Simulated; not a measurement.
**Run report: ZnPtO, geometry relaxation (part 1 of 5)**

- system: ZnPtO (interface cell, 36 atoms in the cell)
- method: DFT PBE, scalar-relativistic, plane waves, PAW, no spin polarisation

The structure derives from an entry of the Crystallography Open Database. It belongs to a series of runs on one base structure; here: film shifted by (0, 0) in the plane.

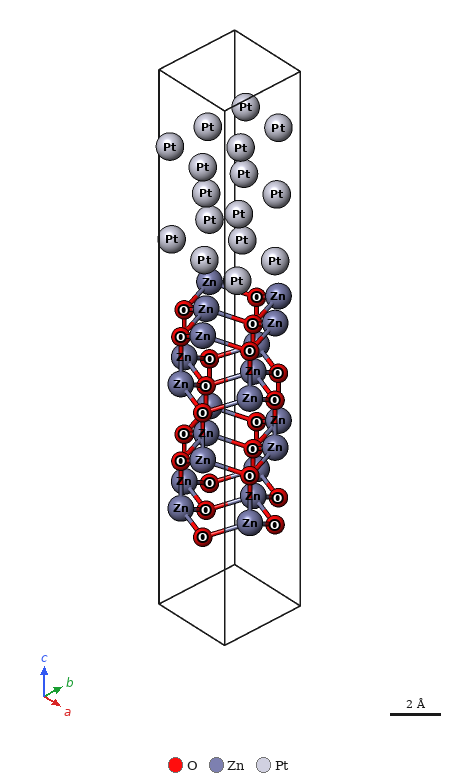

The structure as given in the input (ball-and-stick view of the cell of the calculation, with the vacuum cut short, seen slightly off an axis).

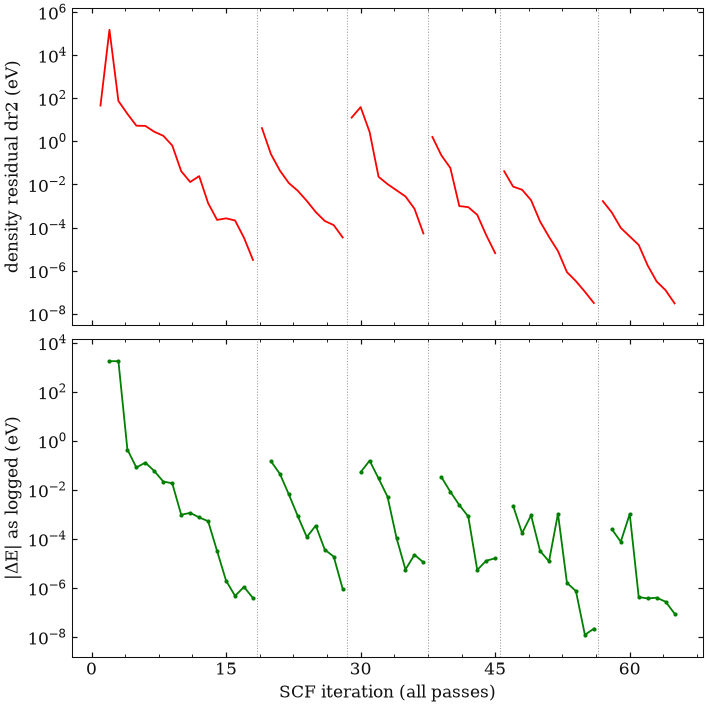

Convergence of the self-consistent field: density residual dr2 and size of the energy change against the SCF iteration. The dotted lines part the SCF passes of the relaxation: geometry steps, rejected trials and re-solves on a re-selected basis. The 6 passes take 8 to 18 iterations each, 65 in all.

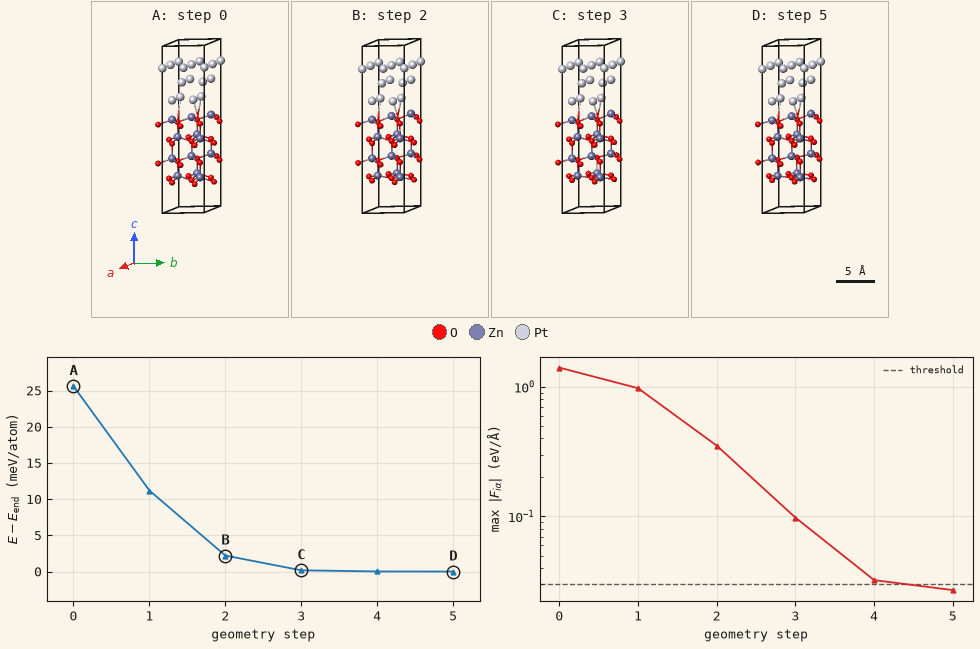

Frames of the relaxation (ball-and-stick view of the cell of the calculation, with the vacuum cut short (origin shifted), with bonded neighbours outside it, seen slightly off an axis) above the curves, on which the letters mark them (the first geometry is step 0 here and step 1 in the log).

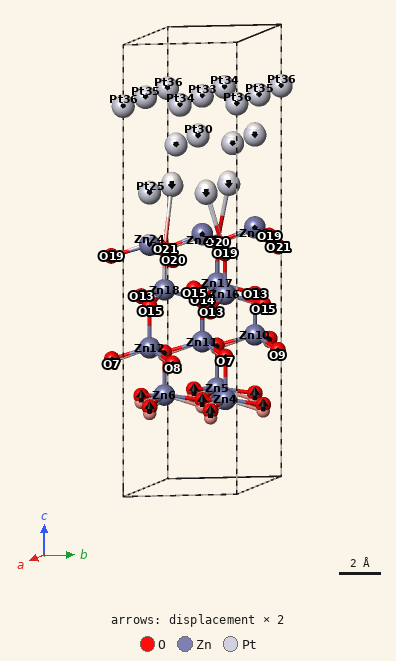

Start (faint) and end (solid) with the displacements as black arrows, magnified 2 times (ball-and-stick view of the cell of the calculation, with the vacuum cut short (origin shifted), with bonded neighbours outside it, seen slightly off an axis). The largest moves, 0.33 Å, are those of O1 and O2. Largest moves by element: O 0.33 Å, Pt 0.20 Å, Zn 0.13 Å. The lattice vectors keep their values. Among the contacts that change: O19–Pt27 3.414 → 3.188 Å, Zn4–O7 2.007 → 2.152 Å, O1–Zn4 1.999 → 1.918 Å, Zn12–O15 2.007 → 2.086 Å. Among the angles that change: O1–Zn4–O7 108.7° → 98.9°, Zn4–O1–Zn5 110.3° → 117.7°, O1–Zn4–O2 110.3° → 117.5°. The energy falls by 25.6 meV per atom in 5 geometry steps. The largest force component goes from 1.4 to 0.027 eV/Å. (Atoms are counted from 1 in the order of the input.)

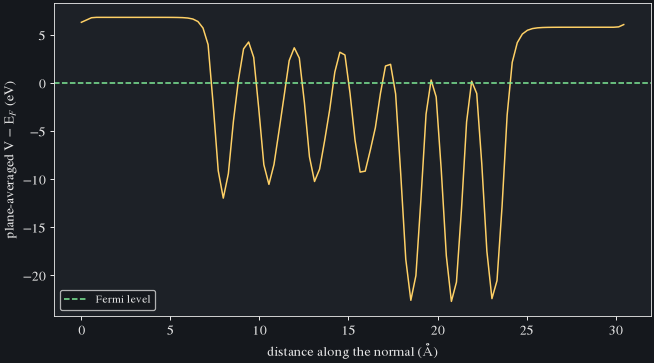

Plane average of the electrostatic potential energy of an electron across the cell, from the Fermi level. The vacuum level lies 5.81 eV above the Fermi level on the upper side and 6.84 eV on the lower.

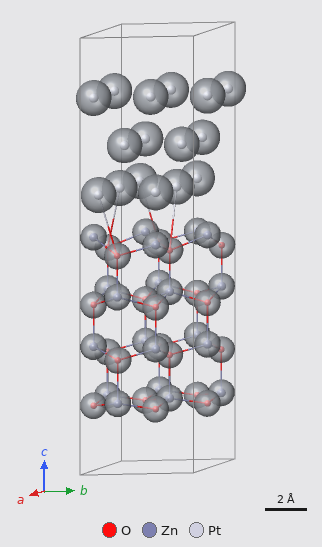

Isosurface of the valence charge density (pseudo) at 1.5 e/Å³ (grey), seen slightly off an axis. Sticks mark near contacts. At this value the density breaks into separate islands; it holds about 65 % of the electrons treated as valence (semicore included). It is pinched off along the Zn–O (1.92 Å), Pt–O (3.19 Å), Zn–O (1.96 Å) and Zn–O (2.02 Å) contacts. On the grid the lowest density along these lines, outside the cores, is 0.68 e/Å³ (Zn–O, 1.92 Å), 0.12 e/Å³ (Pt–O, 3.19 Å), 0.61 e/Å³ (Zn–O, 1.96 Å) and 0.54 e/Å³ (Zn–O, 2.02 Å). In a PAW calculation such maps are meaningful between the atoms, not at the nuclei.

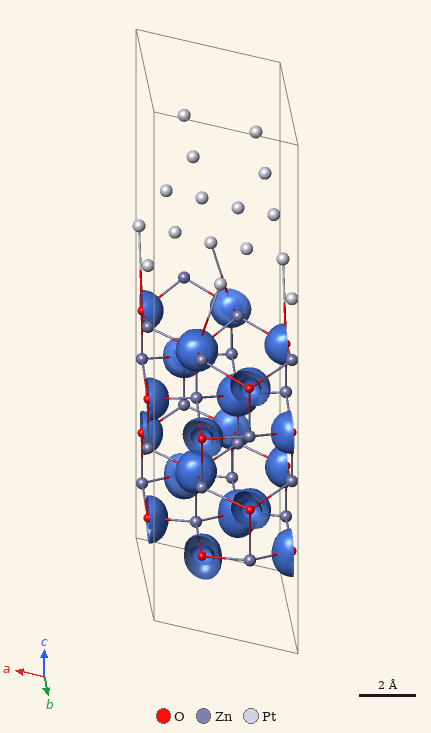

Isosurface of the electron localisation function at 0.75 (blue), seen at an oblique angle. Only the valence region is drawn (cores and ρ < 0.01 e/Å³ removed). Sticks mark near contacts. Counts are for one cell; the picture repeats the cell along the surface. Profiles from the grid: Zn–O (1.92 Å): the ELF is about 0.30 at the midpoint; no shared pair; the contact is polar.

The input and output of the run follow.

### Input file
```yaml
crystal:
  lattice:
    - [5.680217882, 0.0, 0.0]
    - [-2.840108941, 4.9192129848, 0.0]
    - [0.0, 0.0, 30.7430190997]
  atoms:
    - { symbol: O, position: [0.3333333333, 0.3333333333, 0.2439578226] }
    - { symbol: O, position: [0.6666666667, 0.0, 0.2439578226] }
    - { symbol: O, position: [0.0, 0.6666666667, 0.2439578226] }
    - { symbol: Zn, position: [0.0, 0.3333333333, 0.2647745135] }
    - { symbol: Zn, position: [0.3333333333, 0.0, 0.2647745135] }
    - { symbol: Zn, position: [0.6666666667, 0.6666666667, 0.2647745135] }
    - { symbol: O, position: [0.0, 0.3333333333, 0.3300445281] }
    - { symbol: O, position: [0.3333333333, 0.0, 0.3300445281] }
    - { symbol: O, position: [0.6666666667, 0.6666666667, 0.3300445281] }
    - { symbol: Zn, position: [0.3333333333, 0.3333333333, 0.350861219] }
    - { symbol: Zn, position: [0.6666666667, 0.0, 0.350861219] }
    - { symbol: Zn, position: [0.0, 0.6666666667, 0.350861219] }
    - { symbol: O, position: [0.3333333333, 0.3333333333, 0.4161312336] }
    - { symbol: O, position: [0.6666666667, 0.0, 0.4161312336] }
    - { symbol: O, position: [0.0, 0.6666666667, 0.4161312336] }
    - { symbol: Zn, position: [0.0, 0.3333333333, 0.4369479245] }
    - { symbol: Zn, position: [0.3333333333, 0.0, 0.4369479245] }
    - { symbol: Zn, position: [0.6666666667, 0.6666666667, 0.4369479245] }
    - { symbol: O, position: [0.0, 0.3333333333, 0.502217939] }
    - { symbol: O, position: [0.3333333333, 0.0, 0.502217939] }
    - { symbol: O, position: [0.6666666667, 0.6666666667, 0.502217939] }
    - { symbol: Zn, position: [0.3333333333, 0.3333333333, 0.52303463] }
    - { symbol: Zn, position: [0.6666666667, 0.0, 0.52303463] }
    - { symbol: Zn, position: [0.0, 0.6666666667, 0.52303463] }
    - { symbol: Pt, position: [0.0, 0.6666666667, 0.6089077835] }
    - { symbol: Pt, position: [0.5, 0.6666666667, 0.6089077835] }
    - { symbol: Pt, position: [0.0, 0.1666666667, 0.6089077835] }
    - { symbol: Pt, position: [0.5, 0.1666666667, 0.6089077835] }
    - { symbol: Pt, position: [0.8332942361, 0.8333724305, 0.6824749805] }
    - { symbol: Pt, position: [0.3332942361, 0.8333724305, 0.6824749805] }
    - { symbol: Pt, position: [0.8332942361, 0.3333724305, 0.6824749805] }
    - { symbol: Pt, position: [0.3332942361, 0.3333724305, 0.6824749805] }
    - { symbol: Pt, position: [0.6665884723, 7.81944e-05, 0.7560421774] }
    - { symbol: Pt, position: [0.1665884723, 7.81944e-05, 0.7560421774] }
    - { symbol: Pt, position: [0.6665884723, 0.5000781944, 0.7560421774] }
    - { symbol: Pt, position: [0.1665884723, 0.5000781944, 0.7560421774] }
basis:
  ecutwfc: 420
kpoints:
  mp_grid: { grid: [6, 6, 1] }
hamiltonian:
  xc: pbe
scf:
  occupations: { method: gaussian, width: 0.1 }
output:
  forces: true
  eigenvalues: true
  populations: true
  write_density: true
  write_potential: true
  elf: true
  volumetric_format: npy
relax:
  adjacent_minimum: "off"
  f_tol: 0.03
  max_steps: 70
efield:
  axis: 3
  dipole_correction: true
  ramp_width: 0.04
```

Launched with:
```bash
dft run input.yaml --threads 8 --pin off --max-ram 20480MiB --backend cpu --events-out ev --progress --plain --runs-dir out
```

### The program's output
```
Engine: dft, x86_64-unknown-linux-gnu
Pseudopotentials: kind: paw
Pseudopotential: O, paw, valence charge 6, recommended cutoff 420 eV (normal), O.paw
Pseudopotential: Zn, paw, valence charge 12, recommended cutoff 420 eV (normal), Zn.paw
Pseudopotential: Pt, paw, valence charge 18, recommended cutoff 420 eV (normal), Pt.paw
Functional definition: PBE
  parameter kappa = 0.804
  parameter beta = 0.06672455060314922
  exchange = pbe_x(kappa = kappa, mu = beta*pi^2/3)
  correlation = pbe_c(beta = beta)
Crystal: 36 atoms, lattice volume = 859.028 Å³
Basis set: ecut = 420 eV, 16843 PW (Γ), exchange–correlation on 80×80×432 points (8 copies of the dense FFT grid, shifted against one another)
Bands: 260, of which v1, the nominal top of the filled ones, is band 216 counted from 1 (215 counted from 0)
Symmetry: 1 space group operations
Space group: P1 (ITA 1), of the structure as read, at distance tolerance 9.5e-5 Å
k-points: 20 of 36 (time reversal used)
Non-local potential: O, projectors of the file, l = 0: 2, l = 1: 2, l = 2: 1
Non-local potential: Zn, projectors of the file, l = 0: 2, l = 1: 2, l = 2: 3, l = 3: 1
Non-local potential: Pt, projectors of the file, l = 0: 3, l = 1: 2, l = 2: 2, l = 3: 1
PAW form: soft (Blöchl's): semilocal exchange-correlation on the pseudo side does not see the compensation charge
PAW one-centre angular grid: O, 110 points (default); XC on 64 Gauss nodes
PAW one-centre angular grid: Zn, 590 points (default); XC on 64 Gauss nodes
PAW one-centre angular grid: Pt, 590 points (default); XC on 64 Gauss nodes
Initial density: superposition of atomic densities (neutral atoms: chi_scale 0, normalization atom), corrected by the library's trained network
Initial wavefunctions: pseudopotential atomic-orbital guess
Functional: x = pbe(κ = 0.804, μ = 0.2195149727645171), c = pbe(β = 0.06672455060314922)
```

Time and hardware: the PBE relaxation behind this (36 atoms in its input) took 6.2 min of wall time on 8 threads of Intel Xeon 6975P-C (Granite Rapids), with a peak memory of 9 GiB. The host was shared with other jobs. The program was a development build.
